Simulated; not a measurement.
# Bands of CdCl₂ along high-symmetry lines

A single layer of CdCl₂ with a square cell, 2.9 Å from its lowest to its highest nuclei, with a = 4.075 Å in the plane. The bands below were calculated with the PBE functional (a plane-wave cutoff of 420 eV and 6 × 6 × 1 k-points). Zero is the top of the valence band.

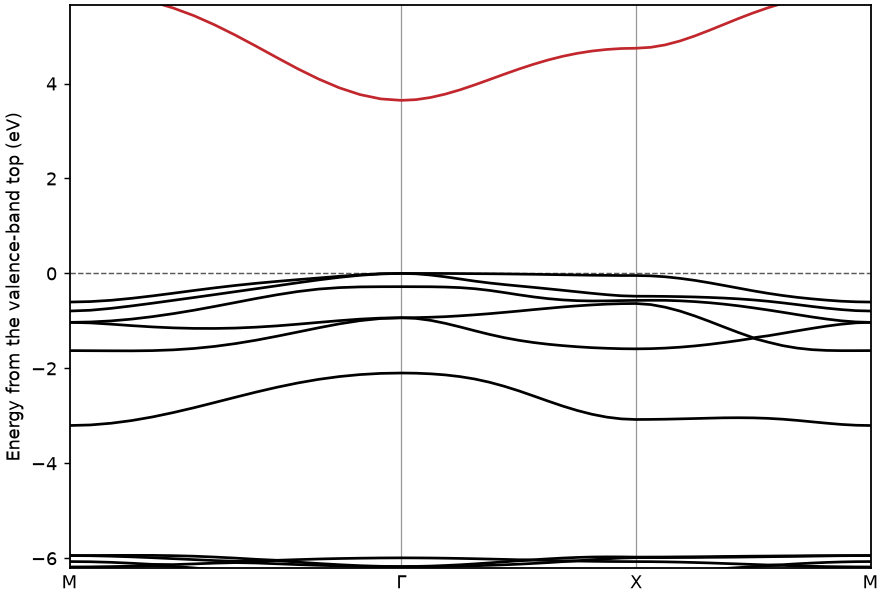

Both band edges lie at Γ on this path. The gap is 3.65 eV and direct on this path, to within 0.01 eV. The uppermost set of filled bands, five in number, spans 1.6 eV on these lines. A gap of 0.5 eV parts them from the next set. Gaps from PBE tend to fall short of measured ones, often by a third or more. The run leaves out spin–orbit coupling, which splits some of these bands by up to a few tenths of an eV.

```
point  highest filled (eV)  lowest empty (eV)  difference (eV)
    M                −0.60               5.94             6.54
    Γ                 0.00               3.65             3.65
    X                −0.04               4.74             4.79
```

Some of these levels lie outside the frame of the plot.

The run (SCF and bands, PBE, CdCl2, 3 atoms, k-mesh 6×6×1, cutoff 420 eV) took 4 s on 4 threads of Arm Neoverse V2, shared host.
